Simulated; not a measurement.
## Run report: TiCl$_{3}$F, molecular dynamics

TiCl$_{3}$F, SMILES [F][Ti]([Cl])([Cl])[Cl], computed with RKS PBE-d3bj/def2-SVP.

The geometry comes from this level: PBE0-D4/def2-TZVP. Figures and captions count atoms from 1; the log counts them from 0 in places.

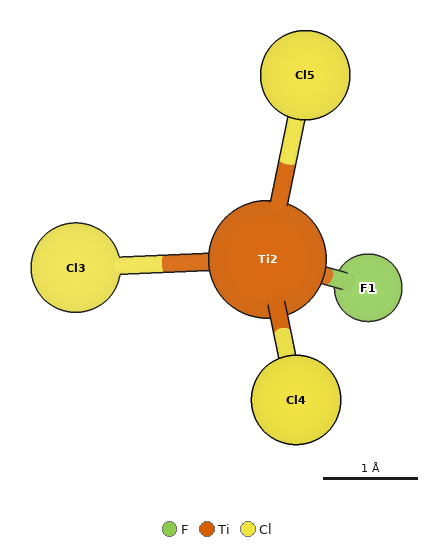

**Figure 1.** The input geometry (ball-and-stick view, seen at a tilt; atoms are numbered from 1 in the order of the input). Sticks mark near contacts.

### Input file
```yaml
crystal:
  periodic: [false, false, false]
  atoms:
    - {symbol: F, position_ang: [-0.998290, 0.046362, 1.499040]}
    - {symbol: Ti, position_ang: [-0.036336, -0.011938, 0.060965]}
    - {symbol: Cl, position_ang: [1.539034, -1.476630, 0.312313]}
    - {symbol: Cl, position_ang: [-1.288294, -0.570034, -1.615766]}
    - {symbol: Cl, position_ang: [0.833786, 1.938541, -0.297952]}
basis:
  gaussian: {orbitals: def2-SVP}
hamiltonian: {xc: {name: PBE}, dispersion: d3bj}
md: {timestep: 0.5 fs, n_steps: 20, ensemble: nvt_langevin, temperature: 1000, initial_velocities: maxwell_boltzmann, friction: 0.01, seed: 504}
```

Machine: 4 threads of Intel Xeon @ 2.60GHz, 23 GiB of memory available, shared host.

Run as:
```bash
dft run in.yaml --threads 4 --pin off --events-out ev --progress --plain --max-ram 10444MiB
```

### Log
```
Functional definition: PBE
  name "PBE"
  cite "Perdew, Burke & Ernzerhof, Phys. Rev. Lett. 77, 3865 (1996) doi:10.1103/PhysRevLett.77.3865"
  parent pbe
  parameter kappa = 0.804
  parameter beta = 0.06672455060314922
  exchange = pbe_x(kappa = kappa, mu = beta*pi^2/3)
  correlation = pbe_c(beta = beta)
1113 factors; their error is unknown
mean field evaluation 1: about -63365.3726 eV, gradient 3.4e1 eV
mean field evaluation 2: about -63310.3298 eV, gradient 2.0e2 eV
mean field evaluation 4: about -63360.2089 eV, gradient 5.9e1 eV
mean field evaluation 8: about -63367.4165 eV, gradient 2.1e-1 eV
mean field evaluation 16: about -63367.3644 eV, gradient 2.4e-4 eV
mean field -63367.36443420 eV, -2328.7076910147 hartree, gradient 4.6e-6 eV, S^2 0.000000; 0 other end points of the search recorded, 0 dependent functions left out
the calculation of the forces begins
reference -63367.36453822 eV, -2328.7076948373 hartree; 41, 41 occupied and 58, 58 virtual orbitals, 1113 factors
md step     0: t =     0.00 fs  T =   800.0 K  F+E_penalty+E_count = -63367.54253376 eV  E_kin = 0.517040 eV  (28 SCF iters)
these checks for a lower state are left out or cut short: starts, cluster_reference, orbital_swaps, neighbouring_geometries, increment
1113 factors; their error is unknown
mean field -63367.36424399 eV, -2328.7076840244 hartree, gradient 4.8e-5 eV, S^2 0.000000; 0 other end points of the search recorded, 0 dependent functions left out
[... from here on the field's lines of each further geometry are left out, up to the last ...]
md step     1: t =     0.50 fs  T =   769.5 K  F+E_penalty+E_count = -63367.54224453 eV  E_kin = 0.497317 eV  (29 SCF iters)
md step     2: t =     1.00 fs  T =   766.4 K  F+E_penalty+E_count = -63367.54029228 eV  E_kin = 0.495336 eV  (29 SCF iters)
md step     3: t =     1.50 fs  T =   679.3 K  F+E_penalty+E_count = -63367.53715429 eV  E_kin = 0.439063 eV  (29 SCF iters)
md step     4: t =     2.00 fs  T =   650.1 K  F+E_penalty+E_count = -63367.53305384 eV  E_kin = 0.420156 eV  (28 SCF iters)
md step     5: t =     2.50 fs  T =   622.7 K  F+E_penalty+E_count = -63367.52814765 eV  E_kin = 0.402421 eV  (28 SCF iters)
md step     6: t =     3.00 fs  T =   580.0 K  F+E_penalty+E_count = -63367.52287426 eV  E_kin = 0.374845 eV  (28 SCF iters)
md step     7: t =     3.50 fs  T =   536.0 K  F+E_penalty+E_count = -63367.51756546 eV  E_kin = 0.346448 eV  (29 SCF iters)
md step     8: t =     4.00 fs  T =   556.1 K  F+E_penalty+E_count = -63367.51239142 eV  E_kin = 0.359430 eV  (29 SCF iters)
md step     9: t =     4.50 fs  T =   558.8 K  F+E_penalty+E_count = -63367.50721274 eV  E_kin = 0.361131 eV  (29 SCF iters)
md step    10: t =     5.00 fs  T =   493.5 K  F+E_penalty+E_count = -63367.50217530 eV  E_kin = 0.318957 eV  (29 SCF iters)
md step    11: t =     5.50 fs  T =   514.8 K  F+E_penalty+E_count = -63367.49737763 eV  E_kin = 0.332688 eV  (29 SCF iters)
md step    12: t =     6.00 fs  T =   486.2 K  F+E_penalty+E_count = -63367.49333662 eV  E_kin = 0.314255 eV  (29 SCF iters)
md step    13: t =     6.50 fs  T =   485.3 K  F+E_penalty+E_count = -63367.49062267 eV  E_kin = 0.313620 eV  (26 SCF iters)
md step    14: t =     7.00 fs  T =   488.7 K  F+E_penalty+E_count = -63367.48923862 eV  E_kin = 0.315837 eV  (25 SCF iters)
md step    15: t =     7.50 fs  T =   543.2 K  F+E_penalty+E_count = -63367.48920845 eV  E_kin = 0.351069 eV  (25 SCF iters)
md step    16: t =     8.00 fs  T =   518.9 K  F+E_penalty+E_count = -63367.48973407 eV  E_kin = 0.335358 eV  (26 SCF iters)
md step    17: t =     8.50 fs  T =   449.5 K  F+E_penalty+E_count = -63367.49016496 eV  E_kin = 0.290521 eV  (26 SCF iters)
md step    18: t =     9.00 fs  T =   483.9 K  F+E_penalty+E_count = -63367.49090596 eV  E_kin = 0.312749 eV  (26 SCF iters)
md step    19: t =     9.50 fs  T =   477.8 K  F+E_penalty+E_count = -63367.49207152 eV  E_kin = 0.308798 eV  (26 SCF iters)
the calculation of the forces begins
reference -63367.31621269 eV, -2328.7059189066 hartree; 41, 41 occupied and 58, 58 virtual orbitals, 1113 factors
1113 factors; their error is unknown
mean field evaluation 128: about -63367.3684 eV, gradient 3.6e-2 eV
mean field -63367.31610903 eV, -2328.7059150971 hartree, gradient 1.0e-5 eV, S^2 0.000000; 1 other end points of the search recorded, 0 dependent functions left out
the calculation of the forces begins
reference -63367.31621269 eV, -2328.7059189066 hartree; 41, 41 occupied and 58, 58 virtual orbitals, 1113 factors
md step    20: t =    10.00 fs  T =   490.0 K  F+E_penalty+E_count = -63367.49315802 eV  E_kin = 0.316698 eV  (19 SCF iters)
```

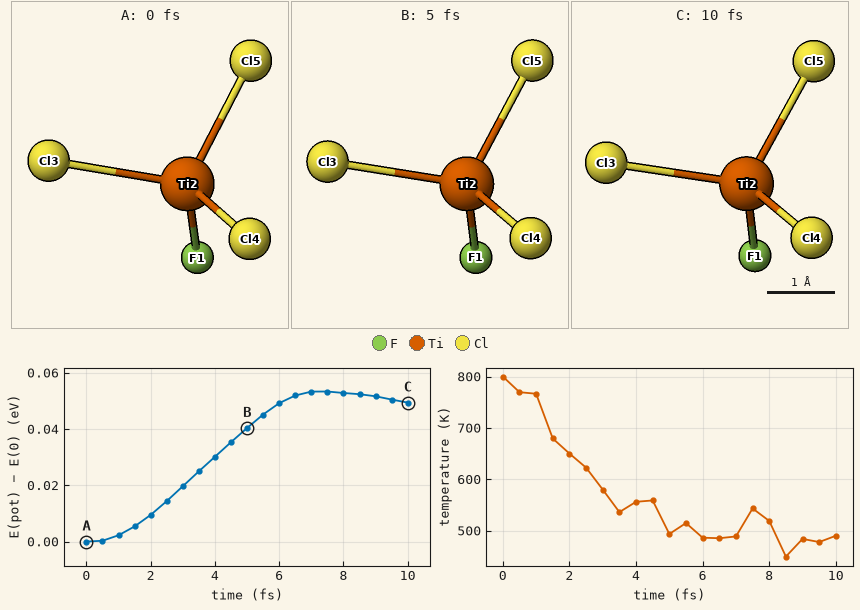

**Figure 2.** Frames of the molecular dynamics (ball-and-stick, seen at a tilt) above the curves, on which the letters mark them. The trajectory kept here has 21 frames over 10 fs. The temperature starts at 800 K, ranges from 450 to 800 K and averages 494 K over the second half. The potential energy ends 0.049 eV above its first value. After an unweighted best fit of the last frame on the first, the root-mean-square displacement is 0.05 Å.

```
Total energy: -63367.49326168 eV, -2328.7124253372 hartree
Atom 0 at    -0.922933     0.067173     1.530505 Å, force     0.278307    -0.082001    -0.722922 eV/Å
Atom 1 at    -0.023073    -0.044824     0.020352 Å, force     0.202929     0.735932     1.545051 eV/Å
Atom 2 at     1.533892    -1.521440     0.359235 Å, force     0.098230    -0.083307    -0.122376 eV/Å
Atom 3 at    -1.320747    -0.550349    -1.583528 Å, force    -0.552387    -0.302556    -0.691079 eV/Å
Atom 4 at     0.817580     1.950076    -0.347433 Å, force    -0.027078    -0.268069    -0.008675 eV/Å
Dipole moment:    -0.013728    -0.054213    -0.103181 e Å
```

### Trajectory as extended XYZ (Å, eV, eV/Å), 21 frames, from step=0 to step=20
```
5
Properties=species:S:1:pos:R:3:forces:R:3 step=0 time_fs=0.0 energy=-63367.54253 temperature=800.0
F    -0.9983    0.0464    1.4990   -0.0739   0.0045   0.1104
Ti   -0.0363   -0.0119    0.0610   -0.0343   0.0021   0.0513
Cl    1.5390   -1.4766    0.3123    0.1553  -0.1480   0.0317
Cl   -1.2883   -0.5700   -1.6158   -0.1310  -0.0563  -0.1634
Cl    0.8338    1.9385   -0.2980    0.0839   0.1977  -0.0300
5
Properties=species:S:1:pos:R:3:forces:R:3 step=1 time_fs=0.5 energy=-63367.54224 temperature=769.5
F    -0.9963    0.0469    1.5034    0.0206  -0.0038  -0.0478
Ti   -0.0357   -0.0141    0.0573   -0.0843   0.0894   0.2637
Cl    1.5384   -1.4779    0.3158    0.1609  -0.1533   0.0209
Cl   -1.2897   -0.5684   -1.6140   -0.1627  -0.0768  -0.2104
Cl    0.8337    1.9406   -0.3005    0.0655   0.1444  -0.0264
5
Properties=species:S:1:pos:R:3:forces:R:3 step=2 time_fs=1.0 energy=-63367.54029 temperature=766.4
F    -0.9941    0.0473    1.5074    0.1023  -0.0120  -0.1885
Ti   -0.0352   -0.0164    0.0539   -0.1182   0.1790   0.4616
Cl    1.5378   -1.4791    0.3190    0.1669  -0.1598   0.0108
Cl   -1.2910   -0.5666   -1.6119   -0.1983  -0.0988  -0.2614
Cl    0.8334    1.9424   -0.3031    0.0472   0.0917  -0.0225
5
Properties=species:S:1:pos:R:3:forces:R:3 step=3 time_fs=1.5 energy=-63367.53715 temperature=679.3
F    -0.9918    0.0477    1.5110    0.1715  -0.0196  -0.3105
Ti   -0.0348   -0.0187    0.0506   -0.1401   0.2602   0.6397
Cl    1.5372   -1.4807    0.3218    0.1714  -0.1648   0.0012
Cl   -1.2925   -0.5649   -1.6098   -0.2341  -0.1205  -0.3116
Cl    0.8330    1.9438   -0.3062    0.0312   0.0446  -0.0188
5
Properties=species:S:1:pos:R:3:forces:R:3 step=4 time_fs=2.0 energy=-63367.53305 temperature=650.1
F    -0.9897    0.0483    1.5144    0.2365  -0.0270  -0.4255
Ti   -0.0341   -0.0209    0.0475   -0.1623   0.3320   0.8075
Cl    1.5367   -1.4824    0.3243    0.1752  -0.1687  -0.0077
Cl   -1.2937   -0.5632   -1.6078   -0.2679  -0.1407  -0.3585
Cl    0.8326    1.9448   -0.3095    0.0185   0.0045  -0.0158
5
Properties=species:S:1:pos:R:3:forces:R:3 step=5 time_fs=2.5 energy=-63367.52815 temperature=622.7
F    -0.9874    0.0489    1.5175    0.2943  -0.0342  -0.5302
Ti   -0.0335   -0.0230    0.0445   -0.1744   0.3981   0.9666
Cl    1.5364   -1.4842    0.3267    0.1763  -0.1700  -0.0167
Cl   -1.2948   -0.5617   -1.6058   -0.3031  -0.1611  -0.4065
Cl    0.8321    1.9459   -0.3126    0.0070  -0.0328  -0.0132
5
Properties=species:S:1:pos:R:3:forces:R:3 step=6 time_fs=3.0 energy=-63367.52287 temperature=580.0
F    -0.9848    0.0495    1.5205    0.3422  -0.0409  -0.6211
Ti   -0.0330   -0.0250    0.0416   -0.1757   0.4586   1.1097
Cl    1.5362   -1.4861    0.3291    0.1748  -0.1690  -0.0257
Cl   -1.2961   -0.5602   -1.6037   -0.3372  -0.1804  -0.4522
Cl    0.8315    1.9469   -0.3157   -0.0041  -0.0683  -0.0107
5
Properties=species:S:1:pos:R:3:forces:R:3 step=7 time_fs=3.5 energy=-63367.51757 temperature=536.0
F    -0.9818    0.0501    1.5233    0.3813  -0.0472  -0.6992
Ti   -0.0324   -0.0270    0.0391   -0.1758   0.5138   1.2335
Cl    1.5359   -1.4879    0.3314    0.1750  -0.1693  -0.0341
Cl   -1.2976   -0.5589   -1.6018   -0.3672  -0.1974  -0.4915
Cl    0.8307    1.9478   -0.3184   -0.0133  -0.0999  -0.0087
5
Properties=species:S:1:pos:R:3:forces:R:3 step=8 time_fs=4.0 energy=-63367.51239 temperature=556.1
F    -0.9782    0.0508    1.5260    0.4122  -0.0537  -0.7658
Ti   -0.0318   -0.0290    0.0367   -0.1724   0.5628   1.3417
Cl    1.5359   -1.4898    0.3339    0.1746  -0.1689  -0.0424
Cl   -1.2991   -0.5579   -1.6000   -0.3939  -0.2127  -0.5257
Cl    0.8297    1.9485   -0.3208   -0.0205  -0.1276  -0.0078
5
Properties=species:S:1:pos:R:3:forces:R:3 step=9 time_fs=4.5 energy=-63367.50721 temperature=558.8
F    -0.9745    0.0521    1.5283    0.4360  -0.0610  -0.8219
Ti   -0.0311   -0.0311    0.0345   -0.1618   0.6131   1.4381
Cl    1.5359   -1.4917    0.3365    0.1739  -0.1687  -0.0504
Cl   -1.3007   -0.5569   -1.5983   -0.4204  -0.2278  -0.5589
Cl    0.8287    1.9491   -0.3231   -0.0276  -0.1556  -0.0068
5
Properties=species:S:1:pos:R:3:forces:R:3 step=10 time_fs=5.0 energy=-63367.50218 temperature=493.5
F    -0.9709    0.0535    1.5301    0.4542  -0.0678  -0.8672
Ti   -0.0305   -0.0330    0.0324   -0.1446   0.6589   1.5249
Cl    1.5359   -1.4937    0.3390    0.1721  -0.1672  -0.0577
Cl   -1.3022   -0.5561   -1.5962   -0.4481  -0.2430  -0.5937
Cl    0.8276    1.9498   -0.3255   -0.0336  -0.1808  -0.0062
5
Properties=species:S:1:pos:R:3:forces:R:3 step=11 time_fs=5.5 energy=-63367.49738 temperature=514.8
F    -0.9673    0.0549    1.5316    0.4693  -0.0734  -0.9059
Ti   -0.0296   -0.0346    0.0304   -0.1243   0.6921   1.6062
Cl    1.5362   -1.4958    0.3412    0.1674  -0.1624  -0.0652
Cl   -1.3037   -0.5555   -1.5937   -0.4758  -0.2575  -0.6286
Cl    0.8264    1.9504   -0.3278   -0.0367  -0.1989  -0.0065
5
Properties=species:S:1:pos:R:3:forces:R:3 step=12 time_fs=6.0 energy=-63367.49334 temperature=486.2
F    -0.9635    0.0564    1.5327    0.4789  -0.0781  -0.9346
Ti   -0.0286   -0.0358    0.0286   -0.1052   0.7172   1.6710
Cl    1.5363   -1.4981    0.3434    0.1627  -0.1568  -0.0724
Cl   -1.3053   -0.5548   -1.5914   -0.4988  -0.2697  -0.6569
Cl    0.8252    1.9509   -0.3303   -0.0376  -0.2126  -0.0072
5
Properties=species:S:1:pos:R:3:forces:R:3 step=13 time_fs=6.5 energy=-63367.49062 temperature=485.3
F    -0.9595    0.0578    1.5333    0.4780  -0.0819  -0.9457
Ti   -0.0277   -0.0372    0.0271   -0.0792   0.7371   1.7094
Cl    1.5363   -1.5006    0.3454    0.1562  -0.1497  -0.0792
Cl   -1.3073   -0.5541   -1.5894   -0.5162  -0.2793  -0.6773
Cl    0.8240    1.9513   -0.3327   -0.0387  -0.2263  -0.0072
5
Properties=species:S:1:pos:R:3:forces:R:3 step=14 time_fs=7.0 energy=-63367.48924 temperature=488.7
F    -0.9552    0.0593    1.5334    0.4664  -0.0846  -0.9398
Ti   -0.0269   -0.0385    0.0258   -0.0452   0.7523   1.7221
Cl    1.5364   -1.5033    0.3475    0.1476  -0.1408  -0.0857
Cl   -1.3093   -0.5535   -1.5877   -0.5286  -0.2866  -0.6903
Cl    0.8230    1.9516   -0.3352   -0.0402  -0.2403  -0.0064
5
Properties=species:S:1:pos:R:3:forces:R:3 step=15 time_fs=7.5 energy=-63367.48921 temperature=543.2
F    -0.9504    0.0610    1.5332    0.4452  -0.0861  -0.9186
Ti   -0.0260   -0.0396    0.0249   -0.0115   0.7628   1.7082
Cl    1.5363   -1.5060    0.3499    0.1407  -0.1329  -0.0916
Cl   -1.3113   -0.5530   -1.5866   -0.5336  -0.2907  -0.6928
Cl    0.8220    1.9519   -0.3379   -0.0409  -0.2531  -0.0052
5
Properties=species:S:1:pos:R:3:forces:R:3 step=16 time_fs=8.0 energy=-63367.48973 temperature=518.9
F    -0.9451    0.0625    1.5328    0.4171  -0.0865  -0.8876
Ti   -0.0253   -0.0407    0.0240    0.0274   0.7695   1.6818
Cl    1.5358   -1.5090    0.3522    0.1335  -0.1242  -0.0978
Cl   -1.3134   -0.5524   -1.5858   -0.5367  -0.2937  -0.6923
Cl    0.8210    1.9523   -0.3404   -0.0412  -0.2651  -0.0040
5
Properties=species:S:1:pos:R:3:forces:R:3 step=17 time_fs=8.5 energy=-63367.49017 temperature=449.5
F    -0.9398    0.0637    1.5323    0.3863  -0.0862  -0.8529
Ti   -0.0247   -0.0419    0.0230    0.0690   0.7751   1.6540
Cl    1.5353   -1.5119    0.3542    0.1275  -0.1169  -0.1037
Cl   -1.3153   -0.5516   -1.5851   -0.5419  -0.2972  -0.6941
Cl    0.8199    1.9524   -0.3425   -0.0409  -0.2747  -0.0033
5
Properties=species:S:1:pos:R:3:forces:R:3 step=18 time_fs=9.0 energy=-63367.49091 temperature=483.9
F    -0.9344    0.0647    1.5317    0.3526  -0.0854  -0.8137
Ti   -0.0242   -0.0430    0.0220    0.1116   0.7709   1.6223
Cl    1.5347   -1.5149    0.3559    0.1203  -0.1084  -0.1096
Cl   -1.3171   -0.5510   -1.5847   -0.5466  -0.3000  -0.6949
Cl    0.8190    1.9518   -0.3443   -0.0379  -0.2771  -0.0041
5
Properties=species:S:1:pos:R:3:forces:R:3 step=19 time_fs=9.5 energy=-63367.49207 temperature=477.8
F    -0.9287    0.0660    1.5312    0.3172  -0.0842  -0.7713
Ti   -0.0236   -0.0440    0.0212    0.1544   0.7551   1.5851
Cl    1.5343   -1.5182    0.3576    0.1097  -0.0963  -0.1159
Cl   -1.3189   -0.5506   -1.5842   -0.5485  -0.3010  -0.6917
Cl    0.8183    1.9510   -0.3459   -0.0328  -0.2737  -0.0061
5
Properties=species:S:1:pos:R:3:forces:R:3 step=20 time_fs=10.0 energy=-63367.49316 temperature=490.0
F    -0.9229    0.0672    1.5305    0.2783  -0.0820  -0.7229
Ti   -0.0231   -0.0448    0.0204    0.2029   0.7359   1.5451
Cl    1.5339   -1.5214    0.3592    0.0982  -0.0833  -0.1224
Cl   -1.3207   -0.5503   -1.5835   -0.5524  -0.3026  -0.6911
Cl    0.8176    1.9501   -0.3474   -0.0271  -0.2681  -0.0087
```

### Results in brief

- outcome: finished
- mean temperature over the second half: 494 K
- trajectory: 20 steps, 10 fs
- ensemble: nvt_langevin
- temperature in the input: 1000 K
- time step: 0.5 fs
- potential energy (last step): −63367.4933 eV
- mean-field energy (last step): −63367.3162 eV
- dispersion energy (last step): −0.1770 eV
- SCF solution under orbital rotations (last step): stable
- largest force (length of the vector) (last step): 1.723 eV/Å
- dipole moment (last step): 0.56 D
- wall time: 19 s (CPU time 64 s)
- peak memory: 0.42 GiB

So short a trajectory is not equilibrated. The logged temperature at the start can lie below the typed one, since it is counted over all degrees of freedom. The temperature stays far from the 1000 K of the thermostat over the second half: the run isn't equilibrated.
